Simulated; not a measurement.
# C₃H₄O₂S: one molecule under many settings

Aim: run C₃H₄O₂S under a spread of inputs, and see what each costs and gives.

Method: the settings change from run to run; program: unnamed code, Gaussian basis.

### Step 1. The geometry

An earlier PBE0-D4 in a triple-zeta def2 set relaxation fixed the geometry.

10 atoms, charge 0, spin multiplicity 1.

Atoms are counted from 1 here; the program's logs count them from 0.

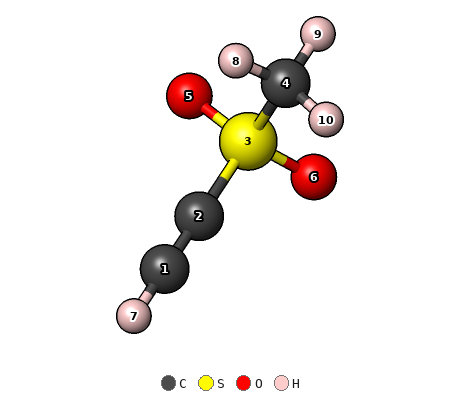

The structure; carbon dark grey, sulfur yellow, oxygen red, hydrogen pink; atoms are numbered from 1 in the order of the file.

### Step 2. wB97M-V/def2-TZVP

in.yaml

```yaml
crystal:
  periodic: [false, false, false]
  atoms:
    - {symbol: C, position_ang: [1.580299, -0.595812, -1.732170]}
    - {symbol: C, position_ang: [0.750730, -0.043863, -1.063310]}
    - {symbol: S, position_ang: [-0.440552, 0.770520, -0.125034]}
    - {symbol: C, position_ang: [-0.614946, -0.320238, 1.248180]}
    - {symbol: O, position_ang: [-1.657530, 0.766324, -0.875516]}
    - {symbol: O, position_ang: [0.134198, 1.997941, 0.330352]}
    - {symbol: H, position_ang: [2.316687, -1.079601, -2.332177]}
    - {symbol: H, position_ang: [-0.960117, -1.289465, 0.892077]}
    - {symbol: H, position_ang: [-1.365259, 0.139404, 1.893940]}
    - {symbol: H, position_ang: [0.339488, -0.396412, 1.766458]}
basis:
  gaussian: {orbitals: def2-TZVP}
hamiltonian: {xc: {name: wB97M-V}}
output: {forces: true}
```

On the command line:

```console
$ dft run in.yaml --threads 4 --pin off --events-out ev --progress --plain --max-ram 10444MiB
```

Output:

```text
Functional definition: wB97M-V
  name "wB97M-V"
  cite "Mardirossian & Head-Gordon, J. Chem. Phys. 144, 214110 (2016) doi:10.1063/1.4952647"
  cite "Becke, J. Chem. Phys. 107, 8554 (1997) doi:10.1063/1.475007"
  cite "Vydrov & Van Voorhis, J. Chem. Phys. 133, 244103 (2010) doi:10.1063/1.3521275"
  # Of w^i u^j: cxij and so on, Table III.
  parameter omega = 0.3/bohr
  parameter cx = 0.15
  parameter cx01 = 1.007
  parameter cx10 = 0.259
  parameter css00 = 0.443
  parameter css04 = -1.437
  parameter css10 = -4.535
  parameter css20 = -3.390
  parameter css43 = 4.278
  parameter cos00 = 1.000
  parameter cos10 = 1.358
  parameter cos20 = 2.924
  parameter cos21 = -8.812
  parameter cos60 = -1.390
  parameter cos61 = 9.142
  parameter b = 6.0
  parameter c = 0.01
  gx(w, u) = 1 - cx + cx01*u + cx10*w
  gss(w, u) = css00 + css04*u^4 + css10*w + css20*w^2 + css43*w^4*u^3
  gos(w, u) = cos00 + cos10*w + (cos20 + cos21*u)*w^2 + (cos60 + cos61*u)*w^6
  exchange = spin_sum(e_x_unif_sr(omega)*gx(b97_w, b97_u_x)) + cx*exact_x_sr(omega) + exact_x_lr(omega)
  correlation = spin_sum(e_c_pw_mod_same_spin*gss(b97_w, b97_u_same))
      + integral(e_c_pw_mod_opposite_spin*gos(b97_w_opposite, b97_u_opposite)) + vv10(b, c)
1282 factors; their error is unknown
297 factors; integrals over basis functions are off by at most 8.2e-6 eV
mean field evaluation 1: about -18093.4861 eV, gradient 7.4e1 eV
mean field evaluation 2: about -18090.8610 eV, gradient 8.9e1 eV
mean field evaluation 4: about -18102.8910 eV, gradient 3.1e0 eV
mean field evaluation 8: about -18102.9220 eV, gradient 7.1e-2 eV
mean field evaluation 16: about -18102.9316 eV, gradient 1.7e-4 eV
mean field -18102.93161471 eV, -665.2704662328 hartree, gradient 5.8e-5 eV, S^2 0.000000; 0 other end points of the search recorded, 0 dependent functions left out
the calculation of the forces begins
reference -18102.93165885 eV, -665.2704678548 hartree; 27, 27 occupied and 189, 189 virtual orbitals, 1282 factors
Total energy: -18102.93165885 eV, -665.2704678548 hartree
Atom 0 at     1.580299    -0.595812    -1.732170 Å, force    -0.164344     0.106600     0.135351 eV/Å
Atom 1 at     0.750730    -0.043863    -1.063310 Å, force     0.357384    -0.227197    -0.299024 eV/Å
Atom 2 at    -0.440552     0.770520    -0.125034 Å, force    -0.152917     0.115508     0.109226 eV/Å
Atom 3 at    -0.614946    -0.320238     1.248180 Å, force    -0.024985    -0.042237     0.080391 eV/Å
Atom 4 at    -1.657530     0.766324    -0.875516 Å, force    -0.016464    -0.022457    -0.013075 eV/Å
Atom 5 at     0.134198     1.997941     0.330352 Å, force     0.025854     0.006663     0.015348 eV/Å
Atom 6 at     2.316687    -1.079601    -2.332177 Å, force    -0.039983     0.024511     0.034345 eV/Å
Atom 7 at    -0.960117    -1.289465     0.892077 Å, force     0.019250     0.055727     0.009800 eV/Å
Atom 8 at    -1.365259     0.139404     1.893940 Å, force     0.043675    -0.027064    -0.037343 eV/Å
Atom 9 at     0.339488    -0.396412     1.766458 Å, force    -0.047470     0.009947    -0.035018 eV/Å
Dipole moment:     0.406268    -0.810740     0.224423 e Å
```

Run time: 7.5 s. Hardware: 4 threads of Arm Neoverse V2, shared host; peak memory 0.73 GiB.

Largest force 0.518 eV/Å, dipole 4.49 D.

### Step 3. B3LYP5/cc-pVDZ

Set apart from the defaults: finite nuclei, high accuracy, the search for lower states set to off.

in.yaml: that of step 2 with these lines changed.

```diff
@@ -14,4 +14,6 @@
 basis:
-  gaussian: {orbitals: def2-TZVP}
-hamiltonian: {xc: {name: wB97M-V}}
+  gaussian: {orbitals: cc-pVDZ, nuclear_model: gaussian}
+hamiltonian: {xc: {name: B3LYP5}}
+accuracy: high
+scf: {lower_state_search: off}
 output: {forces: true}
```

Same command.

Output:

```text
Functional definition: B3LYP5
  name "B3LYP5"
  cite "Stephens, Devlin, Chabalowski & Frisch, J. Phys. Chem. 98, 11623 (1994) doi:10.1021/j100096a001"
  cite "Becke, Phys. Rev. A 38, 3098 (1988) doi:10.1103/PhysRevA.38.3098"
  cite "Lee, Yang & Parr, Phys. Rev. B 37, 785 (1988) doi:10.1103/PhysRevB.37.785"
  cite "Vosko, Wilk & Nusair, Can. J. Phys. 58, 1200 (1980) doi:10.1139/p80-159"
  parameter a0 = 0.2
  parameter ax = 0.72
  parameter ac = 0.81
  exchange = (1 - a0 - ax)*slater_x + ax*b88_x + a0*exact_x
  correlation = (1 - ac)*vwn5_c + ac*lyp_c
these checks for a lower state are left out or cut short: stability, starts, cluster_reference, orbital_swaps, neighbouring_geometries, increment
2464 factors; integrals over basis functions are off by at most 3.9e-9 eV
mean field evaluation 1: about -18082.7790 eV, gradient 8.1e1 eV
mean field evaluation 2: about -18064.8174 eV, gradient 1.3e2 eV
mean field evaluation 4: about -18095.2023 eV, gradient 7.9e0 eV
mean field evaluation 8: about -18095.7089 eV, gradient 9.9e-1 eV
mean field evaluation 16: about -18095.7115 eV, gradient 1.2e-4 eV
mean field -18095.71150009 eV, -665.0051319145 hartree, gradient 9.6e-9 eV, S^2 0.000000; 0 other end points of the search recorded, 0 dependent functions left out
the calculation of the forces begins
reference -18095.71153776 eV, -665.0051332989 hartree; 27, 27 occupied and 81, 81 virtual orbitals, 2464 factors
Total energy: -18095.71153776 eV, -665.0051332989 hartree
Atom 0 at     1.580299    -0.595812    -1.732170 Å, force     0.775032    -0.493874    -0.647125 eV/Å
Atom 1 at     0.750730    -0.043863    -1.063310 Å, force    -0.270802     0.092820     0.307518 eV/Å
Atom 2 at    -0.440552     0.770520    -0.125034 Å, force     0.810084    -1.578716     0.408724 eV/Å
Atom 3 at    -0.614946    -0.320238     1.248180 Å, force    -0.023347    -0.396403     0.439702 eV/Å
Atom 4 at    -1.657530     0.766324    -0.875516 Å, force    -2.830898    -0.074666    -1.718389 eV/Å
Atom 5 at     0.134198     1.997941     0.330352 Å, force     1.364223     2.809042     1.104954 eV/Å
Atom 6 at     2.316687    -1.079601    -2.332177 Å, force     0.221507    -0.144613    -0.181440 eV/Å
Atom 7 at    -0.960117    -1.289465     0.892077 Å, force    -0.111466    -0.298851    -0.078962 eV/Å
Atom 8 at    -1.365259     0.139404     1.893940 Å, force    -0.207163     0.119956     0.185335 eV/Å
Atom 9 at     0.339488    -0.396412     1.766458 Å, force     0.272831    -0.034695     0.179683 eV/Å
Dipole moment:     0.371657    -0.763017     0.227106 e Å
Checks for a lower state left out: stability, starts, cluster_reference, orbital_swaps, neighbouring_geometries, increment
```

Run time: 3.2 s. Hardware: 4 threads of Arm Neoverse V2, shared host; peak memory 0.39 GiB.

Largest force 3.313 eV/Å, dipole 4.22 D.

### Step 4. MP2/6-31++G**

Set apart from the defaults: atoms shaken by 0.15 Å, high accuracy, the search for lower states set to full.

in.yaml

```yaml
crystal:
  periodic: [false, false, false]
  atoms:
    - {symbol: C, position_ang: [1.802505, -0.324273, -1.710623]}
    - {symbol: C, position_ang: [0.542462, -0.148682, -0.972423]}
    - {symbol: S, position_ang: [-0.347444, 0.912645, -0.077401]}
    - {symbol: C, position_ang: [-0.599851, -0.227407, 1.286984]}
    - {symbol: O, position_ang: [-1.429673, 0.866574, -0.846489]}
    - {symbol: O, position_ang: [-0.092160, 2.174572, 0.067895]}
    - {symbol: H, position_ang: [2.332461, -1.164359, -2.483176]}
    - {symbol: H, position_ang: [-1.091952, -1.175551, 0.566110]}
    - {symbol: H, position_ang: [-1.161711, 0.236200, 1.876495]}
    - {symbol: H, position_ang: [0.620920, -0.438237, 2.040864]}
basis:
  gaussian: {orbitals: "6-31++G**"}
hamiltonian: {xc: {name: HF}}
correlation: {method: mp2}
accuracy: high
scf: {lower_state_search: full}
```

The command is unchanged.

Output:

```text
Functional definition: HF
  name "HF"
  cite "Fock, Z. Phys. 61, 126 (1930) doi:10.1007/BF01340294"
  parent pbe
  exchange = exact_x
  correlation = 0
2967 factors; integrals over basis functions are off by at most 3.9e-9 eV
mean field evaluation 1: about -18026.3468 eV, gradient 5.3e1 eV
mean field evaluation 2: about -18026.4873 eV, gradient 5.4e1 eV
mean field evaluation 4: about -18032.3122 eV, gradient 5.2e0 eV
mean field evaluation 8: about -18032.4157 eV, gradient 5.6e-1 eV
mean field evaluation 16: about -18032.4311 eV, gradient 1.0e-4 eV
mean field -18032.43112587 eV, -662.6796210550 hartree, gradient 3.2e-8 eV, S^2 0.000000; 0 other end points of the search recorded, 0 dependent functions left out; unrestricted orbitals would lower it
mean field evaluation 32: about -18033.9241 eV, gradient 3.3e-4 eV
unrestricted determinant -18033.92408699 eV, -662.7344863640 hartree, S^2 1.3563
10 core orbitals not correlated: weight in the atoms' cores, before any rotation towards them, 1.000 or more for the frozen orbitals, at most 0.000 for the correlated occupied ones
reference -18032.43112587 eV, -662.6796210550 hartree; 17, 17 occupied and 115, 115 virtual orbitals, 2967 factors
second order -25.73616308 eV of doubles, -0.00000000 eV of singles
Total energy: -18058.16728896 eV, -663.6254076037 hartree
```

It took 4.3 s on 4 threads of Arm Neoverse V2, shared host; peak memory 0.68 GiB.

### Step 5. LC-wPBE/aug-cc-pVTZ

Set apart from the defaults: charge +1, multiplicity 2, a grid of angular degree 11.

in.yaml

```yaml
crystal:
  periodic: [false, false, false]
  atoms:
    - {symbol: C, position_ang: [1.580299, -0.595812, -1.732170]}
    - {symbol: C, position_ang: [0.750730, -0.043863, -1.063310]}
    - {symbol: S, position_ang: [-0.440552, 0.770520, -0.125034]}
    - {symbol: C, position_ang: [-0.614946, -0.320238, 1.248180]}
    - {symbol: O, position_ang: [-1.657530, 0.766324, -0.875516]}
    - {symbol: O, position_ang: [0.134198, 1.997941, 0.330352]}
    - {symbol: H, position_ang: [2.316687, -1.079601, -2.332177]}
    - {symbol: H, position_ang: [-0.960117, -1.289465, 0.892077]}
    - {symbol: H, position_ang: [-1.365259, 0.139404, 1.893940]}
    - {symbol: H, position_ang: [0.339488, -0.396412, 1.766458]}
basis:
  gaussian: {orbitals: aug-cc-pVTZ, final_grid: {core_spheres: 5, valence_spheres: 4, degree: 11}}
total_charge: 1
magnetization: {spin_polarized: true, initial_magnetization: 1}
hamiltonian: {xc: {name: LC-wPBE}}
```

The command is unchanged.

Output:

```text
Functional definition: LC-wPBE
  name "LC-wPBE"
  cite "Vydrov & Scuseria, J. Chem. Phys. 125, 234109 (2006) doi:10.1063/1.2409292"
  cite "Heyd & Scuseria, J. Chem. Phys. 120, 7274 (2004) doi:10.1063/1.1668634"
  cite "Ernzerhof & Perdew, J. Chem. Phys. 109, 3313 (1998) doi:10.1063/1.476928"
  cite "Perdew, Burke & Ernzerhof, Phys. Rev. Lett. 77, 3865 (1996) doi:10.1103/PhysRevLett.77.3865"
  parent pbe
  parameter omega = 0.4/bohr
  exchange = pbe_x_sr(omega) + exact_x_lr(omega)
  correlation = pbe_c
1622 factors; their error is unknown
757 factors; integrals over basis functions are off by at most 4.0e-5 eV
mean field evaluation 1: about -18074.2180 eV, gradient 6.1e1 eV
mean field evaluation 2: about -18066.4509 eV, gradient 7.8e1 eV
mean field evaluation 4: about -18086.0019 eV, gradient 2.9e0 eV
mean field evaluation 8: about -18086.0525 eV, gradient 8.2e-1 eV
mean field evaluation 16: about -18086.0241 eV, gradient 5.2e-2 eV
mean field evaluation 32: about -18086.0244 eV, gradient 5.8e-4 eV
mean field evaluation 64: about -18085.9730 eV, gradient 2.5e0 eV
mean field -18086.02435436 eV, -664.6491358752 hartree, gradient 1.5e-5 eV, S^2 0.782274; 6 other end points of the search recorded, 0 dependent functions left out
reference -18086.02435437 eV, -664.6491358755 hartree; 27, 26 occupied and 345, 346 virtual orbitals, 1622 factors
Total energy: -18086.02435437 eV, -664.6491358755 hartree
```

It took 26 s on 4 threads of Arm Neoverse V2, shared host; peak memory 2.4 GiB.

⟨S²⟩ 0.782.

[end of part 1 of 2]
